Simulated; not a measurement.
# MgSe: the dielectric function from several functionals, part 3 of 3

Aim: the dielectric function of MgSe in the independent-particle picture, and how it depends on the functional and on the gap. Plan: HSE06 for the gap; optics with PBE on 6×6×6; optics with r2SCAN on 6×6×6; optics with PBE and scissors to the HSE06 gap on 6×6×6; optics with PBE with spin-orbit coupling on 6×6×6.

Plane waves, PAW; no local fields, no excitons. The steps go on from the part before.

## (6) Optics, PBE with spin-orbit coupling

The COD entry's cell or inner coordinates are ideal or old and differ from later refinements, so a difference from it is no clean test against experiment.

The input, input.yaml:

```yaml
crystal:
  lattice:
    - [0.0, 2.7362756103, 2.7362756103]
    - [2.7362756103, 0.0, 2.7362756103]
    - [2.7362756103, 2.7362756103, 0.0]
  atoms:
    - { symbol: Mg, position: [0.0, 0.0, 0.0] }
    - { symbol: Se, position: [0.5, 0.5, 0.5] }
kpoints:
  mp_grid: { grid: [6, 6, 6] }
hamiltonian:
  xc: pbe
scf:
  occupations: { method: fixed }
  n_extra_bands: 24
magnetization:
  noncollinear: true
  spin_orbit: true
output:
  optics: { e_range: [0, 14], de: 0.05, sigma: 0.1, bands: scf }
```

Launch:

```console
$ dft run input.yaml --threads 4 --pin off --max-ram 3686MiB --backend cpu --events-out ev --progress --plain --runs-dir out
```

The program printed:

```text
Warning: RAYON_NUM_THREADS=4 ignored (pool sized by the plan → 4); use --threads N
scf.n_extra_bands = 24 over 26 filled bands (N_el = 26.0): the run solves 50 bands
Engine: dft, aarch64-unknown-linux-gnu
Pseudopotentials: kind: paw_fr
Pseudopotential: Mg, paw_fr, valence charge 10, recommended cutoff 420 eV (normal), Mg.paw#standard-fr
Pseudopotential: Se, paw_fr, valence charge 16, recommended cutoff 420 eV (normal), Se.paw#standard-fr
Functional definition: PBE
  parameter kappa = 0.804
  parameter beta = 0.06672455060314922
  exchange = pbe_x(kappa = kappa, mu = beta*pi^2/3)
  correlation = pbe_c(beta = beta)
non-collinear run that drives no moment, with spin-orbit: no starting moment large enough to seed its density (crystal.atoms[].spin), no starting occupations that ask for one, no magnetisation constraint and no magnetic field, so the semilocal B_xc is pinned to zero
Crystal: 2 atoms, lattice volume = 40.974 Å³
Basis set: ecut = 420 eV, 821 PW (Γ)
Bands: 50, of which v1, the nominal top of the filled ones, is band 26 counted from 1 (25 counted from 0)
Symmetry: 48 space group operations + 48 with time reversal
Magnetic group: BNS 225.117 (UNI 1619), of the structure as read, at distance tolerance 3.4e-5 Å
k-points: 16 of 216
Projection manifold: j_resolved (fully-relativistic pseudo-atomic orbitals)
Non-local potential: Mg, projectors of the file, l = 0: 3, l = 1: 4, l = 2: 2
Non-local potential: Se, projectors of the file, l = 0: 2, l = 1: 4, l = 2: 6, l = 3: 2
PAW form: soft (Blöchl's): semilocal exchange-correlation on the pseudo side does not see the compensation charge
PAW one-centre angular grid: Mg, 110 points (default); XC on 96 Gauss nodes
PAW one-centre angular grid: Se, 590 points (default); XC on 96 Gauss nodes
Initial density: superposition of atomic densities (chi_scale 0.1, normalization cell, long waves kept (reshape's long-wave potential 0.00 eV rms))
Initial wavefunctions: pseudopotential atomic-orbital guess
Functional: x = pbe(κ = 0.804, μ = 0.2195149727645171), c = pbe(β = 0.06672455060314922)
SCF iter   1: F=—  HF=-7395.710413 eV  |F-HF|=—  |Δ(HF+E_count)|=         —  Δρ=4.66e-2  dr2=5.26e-1  dr2_m=0.00e0 (ungated)  ethr=3.10e-3  |M|=0.00e0 ∫|m|=0.00e0 μB  |m|>n=0.0e0 m-floor=0.0e0 τ_xc=0.0e0  β_m=0.30  ⟨swp⟩=4.4  Hψ=2000  notcnv=0  defer=296
preconditioner: auto → none  [insulator: Δε(μ)=1.126 eV  Ē_g=17.317 eV  n_scr=14 (ndim 8)  ℏωp=16.4 eV  f_vac=0.000  ε∞_Penn≈1.9]
SCF iter   2: F=—  HF=-7395.581111 eV  |F-HF|=—  |Δ(HF+E_count)|=   1.29e-1  Δρ=2.87e-2  dr2=1.84e-1  dr2_m=0.00e0 (ungated)  ethr=2.02e-3  |M|=0.00e0 ∫|m|=0.00e0 μB  |m|>n=0.0e0 m-floor=0.0e0 τ_xc=0.0e0  β_m=0.49  ⟨swp⟩=2.0  Hψ=508  notcnv=0  defer=294
SCF iter   3: F=—  HF=-7395.555761 eV  |F-HF|=—  |Δ(HF+E_count)|=   2.54e-2  Δρ=6.08e-3  dr2=8.60e-3  dr2_m=0.00e0 (ungated)  ethr=7.06e-4  |M|=0.00e0 ∫|m|=0.00e0 μB  |m|>n=0.0e0 m-floor=0.0e0 τ_xc=0.0e0  β_m=0.58  ⟨swp⟩=2.3  Hψ=427  notcnv=0  defer=302
SCF iter   4: F=—  HF=-7395.559031 eV  |F-HF|=—  |Δ(HF+E_count)|=   3.27e-3  Δρ=7.17e-4  dr2=1.94e-4  dr2_m=0.00e0 (ungated)  ethr=3.31e-5  |M|=0.00e0 ∫|m|=0.00e0 μB  |m|>n=0.0e0 m-floor=0.0e0 τ_xc=0.0e0  β_m=0.61  ⟨swp⟩=2.8  Hψ=424  notcnv=0  defer=314
SCF iter   5: F=—  HF=-7395.559146 eV  |F-HF|=—  |Δ(HF+E_count)|=   1.15e-4  Δρ=1.81e-4  dr2=6.28e-6  dr2_m=0.00e0 (ungated)  ethr=7.48e-7  |M|=0.00e0 ∫|m|=0.00e0 μB  |m|>n=0.0e0 m-floor=0.0e0 τ_xc=0.0e0  β_m=0.77  ⟨swp⟩=2.0  Hψ=502  notcnv=0  defer=318
SCF iter   6: F=—  HF=-7395.559153 eV  |F-HF|=—  |Δ(HF+E_count)|=   7.49e-6  Δρ=2.12e-5  dr2=1.39e-7  dr2_m=0.00e0 (ungated)  ethr=2.42e-8  |M|=0.00e0 ∫|m|=0.00e0 μB  |m|>n=0.0e0 m-floor=0.0e0 τ_xc=0.0e0  β_m=0.74  ⟨swp⟩=2.0  Hψ=325  notcnv=0  defer=280
SCF iter   7: F=—  HF=-7395.559153 eV  |F-HF|=—  |Δ(HF+E_count)|=   3.80e-7  Δρ=2.64e-6  dr2=2.68e-9  dr2_m=0.00e0 (ungated)  ethr=5.33e-10  |M|=0.00e0 ∫|m|=0.00e0 μB  |m|>n=0.0e0 m-floor=0.0e0 τ_xc=0.0e0  β_m=0.87  ⟨swp⟩=2.1  Hψ=493  notcnv=0  defer=278
SCF iter   8: F=—  HF=-7395.559153 eV  |F-HF|=—  |Δ(HF+E_count)|=   1.95e-9  Δρ=6.06e-7  dr2=8.55e-11  dr2_m=0.00e0 (ungated)  ethr=1.03e-11  |M|=0.00e0 ∫|m|=0.00e0 μB  |m|>n=0.0e0 m-floor=0.0e0 τ_xc=0.0e0  β_m=0.87  ⟨swp⟩=2.1  Hψ=440  notcnv=0  defer=278
SCF iter   9: F=-7395.559153 eV  HF=-7395.559153 eV  |F-HF|=9.09e-13  |Δ(HF+E_count)|=  4.27e-11  Δρ=3.10e-8  dr2=1.93e-13  dr2_m=0.00e0 (ungated)  ethr=1.00e-12  |M|=0.00e0 ∫|m|=0.00e0 μB  |m|>n=0.0e0 m-floor=0.0e0 τ_xc=0.0e0  ⟨swp⟩=12.0  Hψ=2296  notcnv=0
SCF 1 converged in 9 iterations: F = -7395.559153 eV  dr2 = 1.93e-13
Optics k sum: 0 of 16 k-points
[...]
SCF converged after 9 iterations
Magnetization: |M| = 0.0000 μB,  M = (+0.0000, +0.0000, +0.0000) μB
Absolute magnetization: 0.0000 μB (∫|m|)
  site 0: m = (+0.0000, +0.0000, +0.0000) μB, |m| = 0.0000 μB  (R = 1.13 Å)
  site 1: m = (+0.0000, +0.0000, +0.0000) μB, |m| = 0.0000 μB  (R = 1.13 Å)
Free energy (F): -7395.559153 eV
Harris-Foulkes:  -7395.559153 eV  (|F-HF|=9.09e-13)
Internal energy: -7395.559153 eV  (E = F + TS)
E sigma→0 (E₀):  -7395.559153 eV
Fermi energy:    7.754048 eV
--- Per-component energies (eV) ---
  E_band       = -704.116312
  E_kinetic    = 196.891377
  E_local      = -3839.567636  (includes V_loc(G=0)·N_el)
  E_nonlocal   = -501.281725
  E_hartree    = 1693.208795
  E_xc         = -134.733571
  E_vxc        = -137.662321  (∫ρ·V_xc dr)
  E_paw        = -2203.921676  (= ΣΔE_a)
  E_vpaw       = 191.087012  (= ΣTr[D̂ρ^β])
  E_aug_tail   = -0.000601  (compensation charges beyond the density's cutoff)
  E_ewald      = -2606.154117
  E_smearing   = -0.000000  (= −TS)
  E_closure    = -0.000000  (closes the sum)
  Σ components = -7395.559153   (vs F -7395.559153, Δ=0.00e0)
--- Band table (eV; the first three rows and the last of 16) ---
  k-point 0: bands = ["-67.7532", "-67.7532", "-39.0884", "-39.0884", "-39.0884", "-39.0884", "-38.1964", "-38.1964", "-38.1964", "-38.1964", "-38.1927", "-38.1927", "-34.6986", "-34.6986", "-34.4102", "-34.4102", "-34.4102", "-34.4102", "-5.2609", "-5.2609", "7.3320", "7.3320", "7.7540", "7.7540", "7.7540", "7.7540", "10.1446", "10.1446", "15.0385", "15.0385", "15.0385", "15.0385", "15.0496", "15.0496", "17.5854", "17.5854", "17.5854", "17.5854", "18.5765", "18.5765", "18.7482", "18.7482", "18.8296", "18.8296", "18.8296", "18.8296", "25.5722", "25.5722", "34.1856", "34.1856"]
  k-point 1: bands = ["-67.7532", "-67.7532", "-39.0884", "-39.0884", "-39.0883", "-39.0883", "-38.1964", "-38.1964", "-38.1963", "-38.1963", "-38.1927", "-38.1927", "-34.6988", "-34.6988", "-34.4107", "-34.4107", "-34.4102", "-34.4102", "-5.0332", "-5.0332", "5.7883", "5.7883", "7.3253", "7.3253", "7.5857", "7.5857", "11.4541", "11.4541", "14.7398", "14.7398", "15.2091", "15.2091", "15.2102", "15.2102", "16.5010", "16.5010", "16.5145", "16.5145", "18.0751", "18.0751", "20.9215", "20.9215", "21.3317", "21.3317", "21.3736", "21.3736", "26.8446", "26.8446", "30.6773", "30.6773"]
  k-point 2: bands = ["-67.7531", "-67.7531", "-39.0884", "-39.0884", "-39.0882", "-39.0882", "-38.1966", "-38.1966", "-38.1962", "-38.1962", "-38.1925", "-38.1925", "-34.6994", "-34.6994", "-34.4118", "-34.4118", "-34.4102", "-34.4102", "-4.4950", "-4.4950", "3.6443", "3.6443", "7.0383", "7.0383", "7.2982", "7.2982", "11.6146", "11.6146", "14.1631", "14.1631", "14.1683", "14.1683", "16.1110", "16.1110", "17.5207", "17.5207", "18.3810", "18.3810", "18.4022", "18.4022", "25.0519", "25.0519", "25.0984", "25.0984", "25.1746", "25.1746", "25.8917", "25.8917", "25.9437", "25.9437"]
  k-point 15: bands = ["-67.7531", "-67.7531", "-39.0882", "-39.0882", "-39.0881", "-39.0881", "-38.1963", "-38.1963", "-38.1962", "-38.1962", "-38.1923", "-38.1923", "-34.7003", "-34.7003", "-34.4124", "-34.4124", "-34.4115", "-34.4115", "-3.8290", "-3.8290", "3.8395", "3.8395", "4.9673", "4.9673", "5.2821", "5.2821", "11.1805", "11.1805", "13.4299", "13.4299", "15.7743", "15.7743", "17.0605", "17.0605", "20.1172", "20.1172", "21.4152", "21.4152", "22.1641", "22.1641", "23.8590", "23.8590", "25.5036", "25.5036", "25.8839", "25.8839", "26.4758", "26.4758", "27.7124", "27.7124"]
```

It took 17 s on 4 threads of Arm Neoverse V2, shared host; peak memory 0.69 GiB.

optics.tsv begins:

```
# eps_inf(xx yy zz) = 7.090678 7.090678 7.090678
# eps_inf_bands = summed_by_request
# eps_inf_summed_bands(xx yy zz) = 7.090678 7.090678 7.090678
# eps2_relative_error = 0.0029
# eps_inf_relative_error = 0.0037
# f_sum_n_eff(xx yy zz) = 8.681742 8.681742 8.681742 of n_electrons = 26.000000
# n_bands = 50
# valid_up_to_ev = 18.229004
# least_direct_gap_ev = 2.390544e0 at k(fractional) = 0.000000 0.000000 0.000000, k_point = 0, channel = 0, bands = 25 26 (counted from 0)
```

The dielectric function from optics.tsv (isotropic), one row in 15 (narrow peaks fall between the rows):

```tsv
E (eV)	ε₂ xx	ε₁ xx
2.20	0.00	8.50
2.95	0.76	10.05
3.70	2.78	13.33
4.45	11.08	15.18
5.20	20.77	5.97
5.95	7.74	-0.24
6.70	11.82	0.25
7.45	8.15	-4.34
8.20	4.52	-4.36
8.95	3.09	-3.24
9.70	2.35	-2.58
10.45	1.62	-2.36
11.20	1.24	-1.79
11.95	0.88	-1.44
12.70	0.60	-1.11
13.45	0.42	-0.80
```

Tallest peaks of ε₂: 21.4 at 5.25 eV, 11.8 at 6.70 eV.

## (7) Comparison

| level | mesh | least direct gap on the mesh (eV) | ε∞ | tallest peak of ε₂ | time |
| --- | --- | --- | --- | --- | --- |
| PBE | 6×6×6 | 2.53 | 7.13 | 22.0 at 5.30 eV | 2.6 s |
| r2SCAN | 6×6×6 | 3.44 | 5.98 | 19.5 at 6.00 eV | 4.2 s |
| PBE + 1.01 eV scissors | 6×6×6 | 3.54 | 6.21 | 22.1 at 6.30 eV | 2.5 s |
| PBE with spin-orbit coupling | 6×6×6 | 2.39 | 7.09 | 21.4 at 5.25 eV | 17 s |

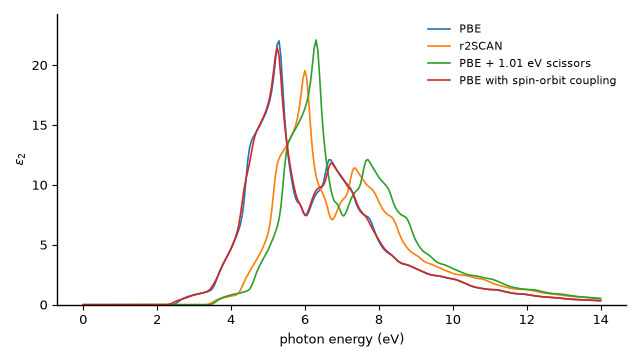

ε₂ by level.

## (8) What came out

The summary covers parts 1 to 3.

| quantity | value |
| --- | --- |
| ε∞, PBE | 7.13 |
| ε∞, r2SCAN | 5.98 |
| ε∞, PBE + 1.01 eV scissors | 6.21 |
| ε∞, PBE with spin-orbit coupling | 7.09 |
| tallest peak of ε₂, PBE | 22.0 at 5.30 eV |
| tallest peak of ε₂, r2SCAN | 19.5 at 6.00 eV |
| tallest peak of ε₂, PBE + 1.01 eV scissors | 22.1 at 6.30 eV |
| tallest peak of ε₂, PBE with spin-orbit coupling | 21.4 at 5.25 eV |
| HSE06 direct gap | 3.54 eV |

**Reading.** PBE + 1.01 eV scissors has the widest direct gap (3.54 eV) and PBE with spin-orbit coupling the narrowest (2.39 eV); ε∞ is 6.21 and 7.09; the spin-orbit run sums fewer bands, so its ε∞ isn't like for like. Spin-orbit coupling moves the direct gap by -0.14 eV; ε∞ doesn't compare between these two runs, as the bands summed differ. Local fields and excitons are left out: both change ε∞, and without excitons the onset lacks its lines.
